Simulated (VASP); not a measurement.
# Bands of La₃In along high-symmetry lines

La₃In (space group Pm3̄m, No. 221), a = 4.946 Å. The bands below were calculated in VASP with the LDA functional (6 × 6 × 6 k-points). Zero is the Fermi level.

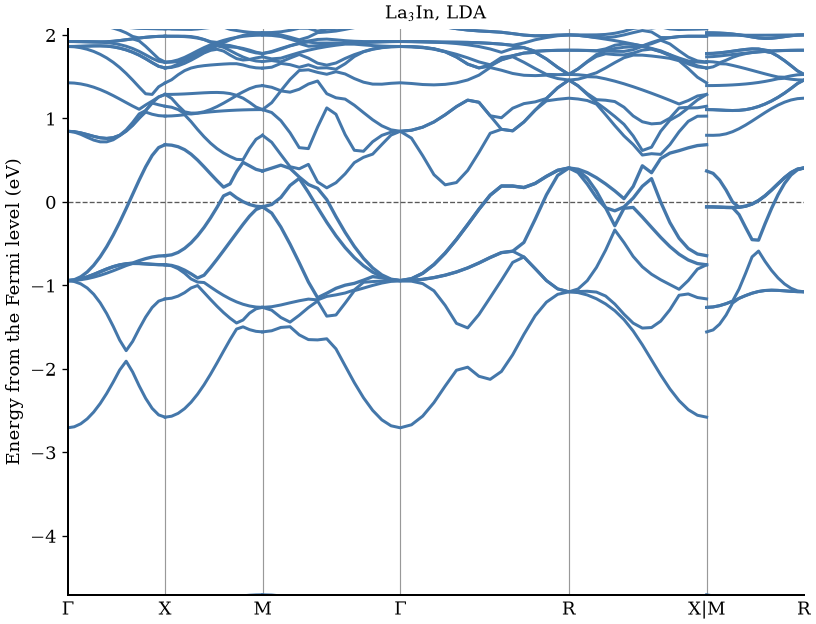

There is no gap: three bands pass through the Fermi level on the path. The lowest of them runs from −1.15 eV between M and Γ (about 40 % of the way from M) to 0.41 eV at R. Another, higher up, runs from −0.94 eV at Γ to 0.41 eV at R. Spin–orbit coupling is left out; with In in the crystal it would split and shift some of these bands, gaps included.

Measured cost: 48 s on 4 MPI ranks of Intel Xeon Platinum 8488C (Sapphire Rapids), shared host (VASP, SCF and bands, LDA, La3In, 4 atoms, k-mesh 6×6×6, cutoff 400 eV).
